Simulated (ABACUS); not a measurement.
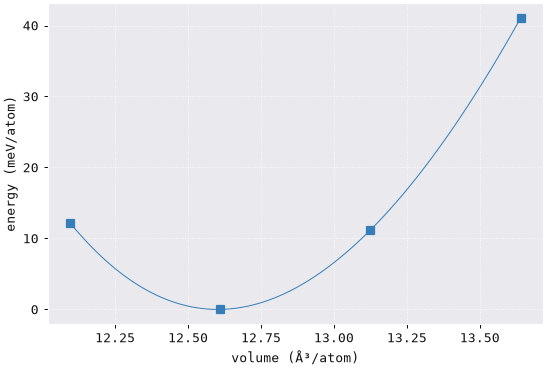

Plotted: energy against volume for BaTiO₃, space group Amm2 (No. 38).

The given structure:
```xyz
5
Lattice="3.9855 0.0000 0.0000 0.0000 2.8369 2.8451 0.0000 -2.8369 2.8451" Properties=species:S:1:pos:R:3 pbc="T T T"
Ba    0.0000    0.0000    0.0000
Ti    1.9928    0.0000    2.9157
O     1.9928    1.3804    4.2594
O     1.9928   -1.3804    4.2594
O     0.0000    0.0000    2.7735
```

Method: DFT in plane waves or numerical atomic orbitals with pseudopotentials, no spin polarisation; energies at scaled volumes of the given cell, shape and fractions fixed, counted from the fit's minimum, third-order Birch-Murnaghan fit (ABACUS 3.10.1). Level: PBEsol.

k mesh 6×6×6; occupations Fermi–Dirac; smearing width 0.05 eV; potentials PseudoDojo NC SR 0.4 PBEsol stringent; wave cutoff 1252 eV; density cutoff 5007 eV; program settings basis pw.

From this curve and the settings, what does the calculation give for the pressure at the same points?

The pressure falls from 7.99 GPa at volume 12.10 Å³/atom to −11.80 GPa at 13.64 Å³/atom, and changes sign near 12.60 Å³/atom.

```tsv
volume (Å³/atom)	pressure (GPa)
12.10	7.99
12.61	-0.13
13.12	-6.62
13.64	-11.80
```

Limits of the calculation: shape and atomic fractions are frozen while scaling, which makes layered, chain and framework solids too stiff.

Time and hardware: 4 of the runs behind this (PBEsol equation of state; inputs of 5 atoms) took 27 to 43 s of wall time each, on 4 MPI ranks of Intel Xeon 6975P-C (Granite Rapids). The hosts were shared, so the times are rough.
